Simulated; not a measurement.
# Ge: vibrational heat capacity

Ge in the tetragonal space group I4₁/amd; a = 5.126 Å and c = 2.793 Å. The phonons behind the curve were computed with PBEsol by linear response on a 4 × 4 × 4 mesh of wavevectors (a plane-wave cutoff of 420 eV and 16 × 16 × 16 k-points), at the computed lattice constants.

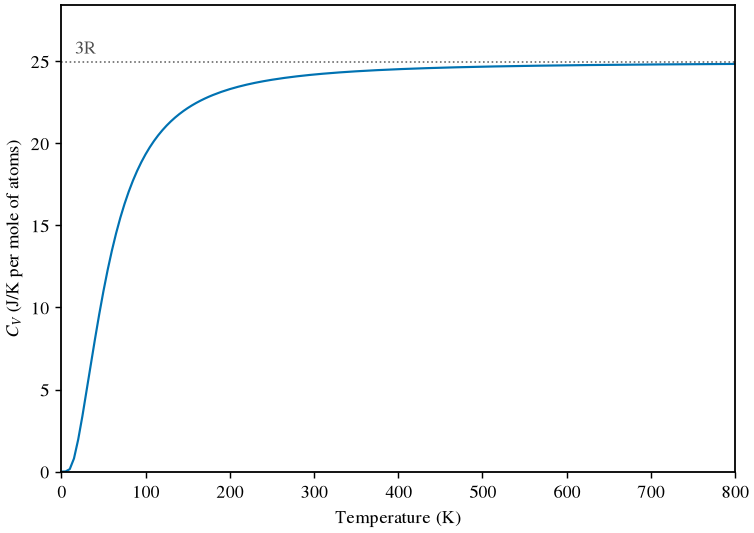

At 300 K the heat capacity is 24.2 J/K per mole of atoms, 97 % of the classical 3R = 24.9. It passes half of the classical value at 56 K. The highest phonon frequency is 187 cm⁻¹, which corresponds to 269 K: far below that temperature the stiffest modes are hardly excited. All of this is harmonic, at constant volume.

This is not the usual form of Ge, which has the space group Fd3̄m.

Run time: 7.3 min on 8 threads of Arm Neoverse V2, shared host (DFPT phonons, PBEsol, Ge, 2 atoms, k-mesh 16×16×16, cutoff 420 eV, q-mesh 4×4×4).
